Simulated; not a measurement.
# How phonons limit the conductivity of BiPd

Sobolevskite (BiPd), hexagonal, space group P6₃/mmc (No. 194), with a = 4.258 Å and c = 5.624 Å. Computed with PBEsol: phonons by linear response on 3 × 3 × 2 wavevectors and couplings interpolated to a 24 × 24 × 12 mesh, at the computed lattice constants.

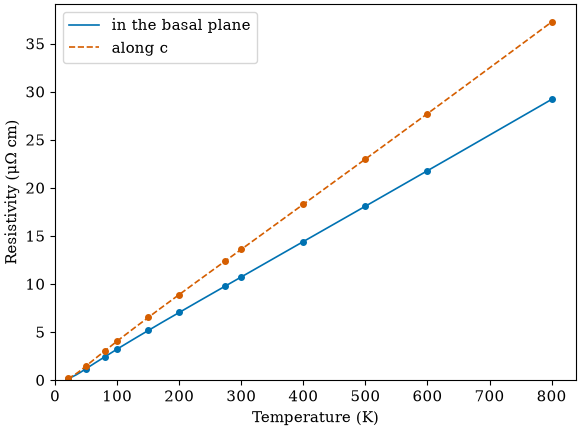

At 300 K scattering by phonons gives 10.7 μΩ cm in the basal plane and 13.6 μΩ cm along c. Above room temperature the resistivity in the basal plane rises as T to the power 1.02, in proportion to T, as the number of phonons does. Between the two finest meshes of electron states the mean over directions at 300 K still changes by 5 %. Impurities, defects and surfaces, which add to the resistivity of a real sample, are left out.

Spin–orbit coupling is left out; with Bi in the crystal it can change these values noticeably.

Measured cost: 1.8 min on 1 × NVIDIA GB200 (shared by up to 2 runs) with 16 threads of Arm Neoverse V2, shared host (DFPT phonons and electron-phonon coupling, PBEsol, BiPd, 4 atoms, k-mesh 15×15×10, cutoff 420 eV, q-mesh 3×3×2, dense mesh 24×24×12).
